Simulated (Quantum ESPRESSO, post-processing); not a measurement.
# Complex bands of SiC (zinc blende type) under compression and tension, part 4 of 4

Wanted: energy, gap and decay constants of SiC (zinc blende type) over a range of lattice constants.

Quantum ESPRESSO 7.5; plane-wave DFT, PBE, GBRV ultrasoft pseudopotentials.

So far. Step 6 (Self-consistent run, a = 4.249 Å): The run needed 9 iterations to bring the estimated error under 1e-09 Ry.

**14. Ground state, a = 4.511 Å**

File a6.scf.in:

```
&control
  prefix = 'a6.scf'
  outdir = './out'
  pseudo_dir = './pseudo'
  calculation = 'scf'
  tprnfor = .true.
/
&system
  ibrav = 0
  nat = 4
  ntyp = 2
  ecutwfc = 40
  ecutrho = 200
  occupations = 'fixed'
  nbnd = 12
/
&electrons
  conv_thr = 1e-09
  mixing_beta = 0.6
  electron_maxstep = 120
/
ATOMIC_SPECIES
  Si  28.0850  si_pbe_v1.uspp.F.UPF
  C   12.0110  c_pbe_v1.2.uspp.F.UPF
CELL_PARAMETERS angstrom
  3.18975868993252 0.00000000000000 0.00000000000000
  0.00000000000000 3.18975868993252 0.00000000000000
  0.00000000000000 0.00000000000000 4.51100000000000
ATOMIC_POSITIONS crystal
  Si  0.000000000000 0.000000000000 0.000000000000
  C   0.500000000000 0.000000000000 0.250000000000
  Si  0.500000000000 0.500000000000 0.500000000000
  C   0.000000000000 0.500000000000 0.750000000000
K_POINTS automatic
  8 8 6 0 0 0
```

The run is started by

```sh
> OMP_NUM_THREADS=1 mpirun -n 4 pw.x -nk 4 -in a6.scf.in > a6.scf.out
```

Log:

```text
[banner, memory and clock lines left out]
Program PWSCF v.7.5 starts
[...]
Message from routine setup:
[...]
number of electrons       =        16.00
     number of Kohn-Sham states=           12
     kinetic-energy cutoff     =      40.0000  Ry
     charge density cutoff     =     200.0000  Ry
[...]
number of k points=    60
[...]
Dense  grid:    14735 G-vectors     FFT dimensions: (  27,  27,  40)
[...]
Starting wfcs are   16 randomized atomic wfcs
[...]
estimated scf accuracy    <       0.78295803 Ry
[...]
estimated scf accuracy    <       0.15466160 Ry
[...]
estimated scf accuracy    <       0.00604458 Ry
[...]
estimated scf accuracy    <       0.00343021 Ry
[...]
estimated scf accuracy    <       0.00016097 Ry
[...]
estimated scf accuracy    <       0.00006438 Ry
[...]
estimated scf accuracy    <       0.00000021 Ry
[...]
estimated scf accuracy    <       0.00000036 Ry
[...]
estimated scf accuracy    <       0.00000005 Ry
[...]
estimated scf accuracy    <          4.6E-09 Ry
[...]
highest occupied, lowest unoccupied level (ev):     8.2086    9.6630
!    total energy              =     -42.21907764 Ry
     estimated scf accuracy    <          5.8E-10 Ry
[...]
one-electron contribution =       9.33542146 Ry
     hartree contribution      =       4.82494188 Ry
     xc contribution           =     -15.93684975 Ry
     ewald contribution        =     -40.44259122 Ry
     convergence has been achieved in  11 iterations
[...]
Total force =     0.000000     Total SCF correction =     0.000000
[...]
```

The job ended after 8.6 s (4 MPI ranks of Intel Xeon at 2.70GHz, shared host; peak memory 0.28 GiB).

This step gave:

```
free energy                          : -574.4198 eV
valence top, on the run's zero       : 8.209 eV
conduction bottom, on the run's zero : 9.663 eV
gap by band count                    : 1.454 eV
```

**15. Complex band structure, a = 4.511 Å**

File a6.cbs.in:

```
&inputcond
  outdir = './out'
  prefixl = 'a6.scf'
  band_file = 'a6.cbs'
  ikind = 0
  ewind = 4.0
  epsproj = 1e-05
  nz1 = 7
  energy0 = 4.5
  denergy = -0.1
/
3
  0.00000000 0.00000000 1.00000000
  0.50000000 0.00000000 1.00000000
  0.50000000 0.50000000 1.00000000
56
```

The run is started by

```sh
> OMP_NUM_THREADS=1 mpirun -n 4 pwcond.x -in a6.cbs.in > a6.cbs.out
```

Log:

```text
[banner, memory and clock lines left out]
Program PWCOND v.7.5 starts
[citation notice left out]

[...]
./out/a6.scf.save/

     IMPORTANT: XC functional enforced from input :
     Exchange-correlation= PBE
                           (   1   4   3   4   0   0   0)
     Any further DFT definition will be discarded
     Please, verify this is what you really want

     Reading collected, re-writing distributed wavefunctions

===== INPUT FILE containing the left lead =====

     GEOMETRY:

     lattice parameter (alat)  =       6.0278  a.u.
[...]
Left moving states:
   k1(2pi/a)   k2(2pi/a)   E-Ef (eV)
  -0.2333918   0.0000000   4.4000000
   0.4171379  -0.0000000   4.4000000
[... further energies and points left out ...]
---  E-Ef =   -0.9000000  k =    0.5000000   0.5000000
---  ie =         55  ik =          3
 Nchannels of the left tip =            0
 Right moving states:
   k1(2pi/a)   k2(2pi/a)   E-Ef (eV)
 Left moving states:
   k1(2pi/a)   k2(2pi/a)   E-Ef (eV)

---  E-Ef =   -1.0000000  k =    0.5000000   0.5000000
---  ie =         56  ik =          3
 Nchannels of the left tip =            0
 Right moving states:
   k1(2pi/a)   k2(2pi/a)   E-Ef (eV)
 Left moving states:
   k1(2pi/a)   k2(2pi/a)   E-Ef (eV)

[...]
```

Wall time 87 s (4 MPI ranks); peak memory 0.26 GiB.

Read from the output:

- peak of the smallest κ at the zone centre: 0.257 Å⁻¹
- energy of the peak at the zone centre: 1.1 eV

**16. Ground state, a = 4.577 Å**

a7.scf.in is the input of step 14 with these lines changed:

```diff
@@ -1,3 +1,3 @@
 &control
-  prefix = 'a6.scf'
+  prefix = 'a7.scf'
   outdir = './out'
@@ -25,5 +25,5 @@
 CELL_PARAMETERS angstrom
-  3.18975868993252 0.00000000000000 0.00000000000000
-  0.00000000000000 3.18975868993252 0.00000000000000
-  0.00000000000000 0.00000000000000 4.51100000000000
+  3.23642773749083 0.00000000000000 0.00000000000000
+  0.00000000000000 3.23642773749083 0.00000000000000
+  0.00000000000000 0.00000000000000 4.57700000000000
 ATOMIC_POSITIONS crystal
```

The run is started by

```sh
> OMP_NUM_THREADS=1 mpirun -n 4 pw.x -nk 4 -in a7.scf.in > a7.scf.out
```

Log:

```text
[banner, memory and clock lines left out]
Program PWSCF v.7.5 starts
[...]
Message from routine setup:
[...]
number of electrons       =        16.00
     number of Kohn-Sham states=           12
     kinetic-energy cutoff     =      40.0000  Ry
     charge density cutoff     =     200.0000  Ry
[...]
number of k points=    60
[...]
Dense  grid:    15495 G-vectors     FFT dimensions: (  27,  27,  40)
[...]
Starting wfcs are   16 randomized atomic wfcs
[...]
estimated scf accuracy    <       0.75113880 Ry
[...]
estimated scf accuracy    <       0.16907488 Ry
[...]
estimated scf accuracy    <       0.00638023 Ry
[...]
estimated scf accuracy    <       0.00407950 Ry
[...]
estimated scf accuracy    <       0.00034610 Ry
[...]
estimated scf accuracy    <       0.00011317 Ry
[...]
estimated scf accuracy    <       0.00000023 Ry
[...]
estimated scf accuracy    <       0.00000045 Ry
[...]
estimated scf accuracy    <       0.00000007 Ry
[...]
estimated scf accuracy    <          7.5E-09 Ry
[...]
estimated scf accuracy    <          1.1E-09 Ry
[...]
highest occupied, lowest unoccupied level (ev):     7.7100    9.1955
!    total energy              =     -42.20138813 Ry
     estimated scf accuracy    <          1.4E-10 Ry
[...]
one-electron contribution =       8.57940305 Ry
     hartree contribution      =       4.89327110 Ry
     xc contribution           =     -15.81465022 Ry
     ewald contribution        =     -39.85941206 Ry
     convergence has been achieved in  12 iterations
[...]
Total force =     0.000001     Total SCF correction =     0.000000
[...]
```

Elapsed: 7.2 s, on 4 MPI ranks; peak memory 0.29 GiB.

Read from the output:

* free energy: -574.1791 eV
* valence top, on the run's zero: 7.710 eV
* conduction bottom, on the run's zero: 9.195 eV
* gap by band count: 1.486 eV

**17. Complex bands with pwcond.x, a = 4.577 Å**

a7.cbs.in is the input of step 15 with these lines changed:

```diff
@@ -2,4 +2,4 @@
   outdir = './out'
-  prefixl = 'a6.scf'
-  band_file = 'a6.cbs'
+  prefixl = 'a7.scf'
+  band_file = 'a7.cbs'
   ikind = 0
```

The run is started by

```sh
> OMP_NUM_THREADS=1 mpirun -n 4 pwcond.x -in a7.cbs.in > a7.cbs.out
```

Log:

```text
[banner, memory and clock lines left out]
Program PWCOND v.7.5 starts
[citation notice left out]

[...]
./out/a7.scf.save/

     IMPORTANT: XC functional enforced from input :
     Exchange-correlation= PBE
                           (   1   4   3   4   0   0   0)
     Any further DFT definition will be discarded
     Please, verify this is what you really want

     Reading collected, re-writing distributed wavefunctions

===== INPUT FILE containing the left lead =====

     GEOMETRY:

     lattice parameter (alat)  =       6.1160  a.u.
[...]
Left moving states:
   k1(2pi/a)   k2(2pi/a)   E-Ef (eV)
  -0.2715163   0.0000000   4.4000000
   0.3947935  -0.0000000   4.4000000
[... further energies and points left out ...]
---  E-Ef =   -0.9000000  k =    0.5000000   0.5000000
---  ie =         55  ik =          3
 Nchannels of the left tip =            0
 Right moving states:
   k1(2pi/a)   k2(2pi/a)   E-Ef (eV)
 Left moving states:
   k1(2pi/a)   k2(2pi/a)   E-Ef (eV)

---  E-Ef =   -1.0000000  k =    0.5000000   0.5000000
---  ie =         56  ik =          3
 Nchannels of the left tip =            0
 Right moving states:
   k1(2pi/a)   k2(2pi/a)   E-Ef (eV)
 Left moving states:
   k1(2pi/a)   k2(2pi/a)   E-Ef (eV)

[...]
```

Run time: 87 s. Hardware: 4 MPI ranks; peak memory 0.26 GiB.

This step gave:

| Property | Result |
| --- | --- |
| peak of the smallest κ at the zone centre | 0.251 Å⁻¹ |

**18. Self-consistent run, a = 4.643 Å**

a8.scf.in is the input of step 16 with these lines changed:

```diff
@@ -1,3 +1,3 @@
 &control
-  prefix = 'a7.scf'
+  prefix = 'a8.scf'
   outdir = './out'
@@ -25,5 +25,5 @@
 CELL_PARAMETERS angstrom
-  3.23642773749083 0.00000000000000 0.00000000000000
-  0.00000000000000 3.23642773749083 0.00000000000000
-  0.00000000000000 0.00000000000000 4.57700000000000
+  3.28309678504914 0.00000000000000 0.00000000000000
+  0.00000000000000 3.28309678504914 0.00000000000000
+  0.00000000000000 0.00000000000000 4.64300000000000
 ATOMIC_POSITIONS crystal
```

The run is started by

```sh
> OMP_NUM_THREADS=1 mpirun -n 4 pw.x -nk 4 -in a8.scf.in > a8.scf.out
```

Log:

```text
[banner, memory and clock lines left out]
Program PWSCF v.7.5 starts
[...]
Message from routine setup:
[...]
number of electrons       =        16.00
     number of Kohn-Sham states=           12
     kinetic-energy cutoff     =      40.0000  Ry
     charge density cutoff     =     200.0000  Ry
[...]
number of k points=    60
[...]
Dense  grid:    16135 G-vectors     FFT dimensions: (  27,  27,  40)
[...]
Starting wfcs are   16 randomized atomic wfcs
[...]
estimated scf accuracy    <       0.72150861 Ry
[...]
estimated scf accuracy    <       0.18409190 Ry
[...]
estimated scf accuracy    <       0.00672941 Ry
[...]
estimated scf accuracy    <       0.00480745 Ry
[...]
estimated scf accuracy    <       0.00055383 Ry
[...]
estimated scf accuracy    <       0.00019368 Ry
[...]
estimated scf accuracy    <       0.00000034 Ry
[...]
estimated scf accuracy    <       0.00000060 Ry
[...]
estimated scf accuracy    <       0.00000002 Ry
[...]
highest occupied, lowest unoccupied level (ev):     7.2342    8.7470
!    total energy              =     -42.17821032 Ry
     estimated scf accuracy    <          1.1E-10 Ry
[...]
one-electron contribution =       7.84986488 Ry
     hartree contribution      =       4.96241426 Ry
     xc contribution           =     -15.69767683 Ry
     ewald contribution        =     -39.29281262 Ry
     convergence has been achieved in  10 iterations
[...]
Total force =     0.000001     Total SCF correction =     0.000007
[...]
```

It took 6 s on 4 MPI ranks; peak memory 0.29 GiB.

Read from the output:

| Item | Value |
| --- | --- |
| free energy | -573.8638 eV |
| valence top, on the run's zero | 7.234 eV |
| conduction bottom, on the run's zero | 8.747 eV |
| gap by band count | 1.513 eV |

**19. Complex band structure, a = 4.643 Å**

a8.cbs.in is the input of step 17 with these lines changed:

```diff
@@ -2,4 +2,4 @@
   outdir = './out'
-  prefixl = 'a7.scf'
-  band_file = 'a7.cbs'
+  prefixl = 'a8.scf'
+  band_file = 'a8.cbs'
   ikind = 0
```

The run is started by

```sh
> OMP_NUM_THREADS=1 mpirun -n 4 pwcond.x -in a8.cbs.in > a8.cbs.out
```

Log:

```text
[banner, memory and clock lines left out]
Program PWCOND v.7.5 starts
[citation notice left out]

[...]
./out/a8.scf.save/

     IMPORTANT: XC functional enforced from input :
     Exchange-correlation= PBE
                           (   1   4   3   4   0   0   0)
     Any further DFT definition will be discarded
     Please, verify this is what you really want

     Reading collected, re-writing distributed wavefunctions

===== INPUT FILE containing the left lead =====

     GEOMETRY:

     lattice parameter (alat)  =       6.2042  a.u.
[...]
-0.1220051   0.0000000   4.4000000
  -0.3062702   0.0000000   4.4000000
   0.3710148  -0.0000000   4.4000000
[... further energies and points left out ...]
---  E-Ef =   -0.9000000  k =    0.5000000   0.5000000
---  ie =         55  ik =          3
 Nchannels of the left tip =            0
 Right moving states:
   k1(2pi/a)   k2(2pi/a)   E-Ef (eV)
 Left moving states:
   k1(2pi/a)   k2(2pi/a)   E-Ef (eV)

---  E-Ef =   -1.0000000  k =    0.5000000   0.5000000
---  ie =         56  ik =          3
 Nchannels of the left tip =            0
 Right moving states:
   k1(2pi/a)   k2(2pi/a)   E-Ef (eV)
 Left moving states:
   k1(2pi/a)   k2(2pi/a)   E-Ef (eV)

[...]
```

Wall time 76 s (4 MPI ranks); peak memory 0.26 GiB.

Numbers from this step:

```
peak of the smallest κ at the zone centre : 0.243 Å⁻¹
energy of the peak at the zone centre     : 1.2 eV
peak of the smallest κ at (1/2, 0)        : 0.3 Å⁻¹
```

K across = (0, 0) in the cell's reciprocal vectors; values within 0.0025 1/Å of each other count once, columns are sorted by size at each energy, a dash where no further value was kept. The Im kz of the slowest decaying states by energy, zero at the highest filled level of the SCF mesh:

```csv
energy (eV),decay 1 (Å⁻¹),decay 2 (Å⁻¹),decay 3 (Å⁻¹)
-1.000,0.695,1.11,1.95
-0.500,0.622,1.05,1.91
0.000,0.017,0.54,0.983
0.500,0.176,0.258,0.443
1.000,0.23,0.317,0.34
1.500,0.05,0.257,0.387
2.000,0.266,0.414,0.658
2.500,0.259,0.427,0.55
3.000,0.235,0.419,0.428
3.500,0.186,0.226,0.419
4.000,0.068,0.398,1.55
4.500,0.366,1.51,1.57
```

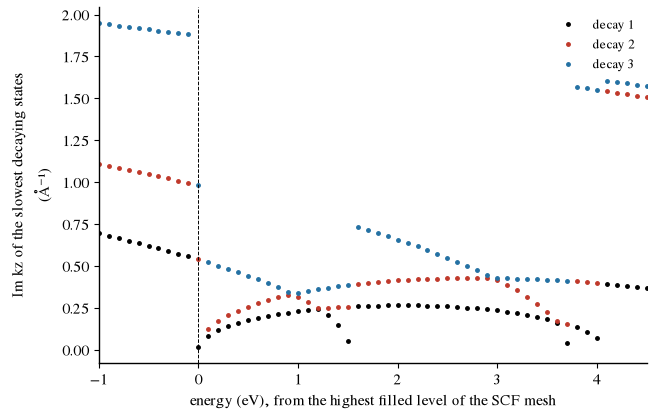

Im kz of the slowest decaying states, plotted against energy.

**20. The series side by side**

Energy, gap and decay by lattice constant:

```csv
a (Å),energy over the lowest (eV a cell),gap on the mesh (eV),slowest κ at mid-gap (1/Å),at k across,peak of κ at the zone centre (1/Å)
4.117,1.070,1.20,0.174,"(1/2, 1/2)",0.275
4.183,0.572,1.25,0.179,"(1/2, 1/2)",0.275
4.249,0.241,1.30,0.183,"(1/2, 1/2)",0.274
4.314,0.057,1.34,0.188,"(1/2, 1/2)",0.277
4.380,0.000,1.38,0.192,"(1/2, 1/2)",0.268
4.446,0.056,1.42,0.196,"(1/2, 1/2)",0.268
4.511,0.209,1.45,0.199,"(1/2, 1/2)",0.257
4.577,0.450,1.49,0.202,"(1/2, 1/2)",0.251
4.643,0.765,1.51,0.205,"(1/2, 1/2)",0.243
```

**21. A check by hand**

Through 10 Å of barrier T ∝ exp(−2κd) is exp(−20 × 0.174) = 0.031 at a = 4.117 Å and exp(−20 × 0.205) = 0.017 at 4.643 Å, interfaces aside.

**22. Results**

* lattice constant of least energy: 4.379 Å
* at a = 4.117 Å: gap, slowest decay at mid-gap: 1.20 eV, 0.174 1/Å
* at a = 4.183 Å: gap, slowest decay at mid-gap: 1.25 eV, 0.179 1/Å
* at a = 4.249 Å: gap, slowest decay at mid-gap: 1.30 eV, 0.183 1/Å
* at a = 4.314 Å: gap, slowest decay at mid-gap: 1.34 eV, 0.188 1/Å
* at a = 4.380 Å: gap, slowest decay at mid-gap: 1.38 eV, 0.192 1/Å
* at a = 4.446 Å: gap, slowest decay at mid-gap: 1.42 eV, 0.196 1/Å
* at a = 4.511 Å: gap, slowest decay at mid-gap: 1.45 eV, 0.199 1/Å
* at a = 4.577 Å: gap, slowest decay at mid-gap: 1.49 eV, 0.202 1/Å
* at a = 4.643 Å: gap, slowest decay at mid-gap: 1.51 eV, 0.205 1/Å

What this shows: At a = 4.380 Å, the point nearest the energy minimum, the gap is 1.38 eV and the slowest state decays with κ = 0.192 1/Å at mid-gap (PBE, GBRV ultrasoft). A third-order Birch-Murnaghan fit puts the least energy at a = 4.379 Å. As the lattice grows from 4.12 to 4.64 Å the gap rises (1.20 to 1.51 eV) and the slowest decay at mid-gap rises (0.174 to 0.205 1/Å). Of the three points across the current, the slowest decay belongs to (1/2, 1/2) throughout. In a two-band model κ at mid-gap is 0.5123 √(m* E_g/4) with m* in electron masses; the values here ask for m* of 0.39 to 0.42, while κ/E_g runs from 0.136 to 0.146 1/(Å eV). κ at mid-gap is interpolated between grid points. Where the gap is indirect this mass is a fitting number, not a band mass. The strain is hydrostatic. Only three points across the current were solved, and the gap is that of the SCF mesh. A semilocal gap is too small, and so are decay constants deep inside it.

Calculation against experiment:

| quantity | measured | PBE GBRV ultrasoft, Quantum ESPRESSO |
| --- | --- | --- |
| band gap (gap on the k-mesh) (eV) | 2.4 | 1.38 (-1.02 eV) |

Measured values from pmc:7200658 (2020).

**Verdict.** The band gap is off by -1.02 eV. Local and semilocal functionals usually give gaps below the measured ones. The computed gap is read on a k-mesh, which can miss the band edges. Zero-point and thermal motion shift the measured gap.

[Logs are printed without paths, hosts, clocks, repeated set-up lines and the standing remarks that a program may print on its own settings, such as how far it seeks lower states.]

[Hosts, paths, dates, database ids (printed as entryN), source tags and the programs' standing remarks are cut or masked in the printed files.]

[Maps of the electrostatic potential energy from the unnamed code leave out the sawtooth potential of an applied field or a dipole correction, so their vacuum need not be flat; planar profiles and work functions include it.]
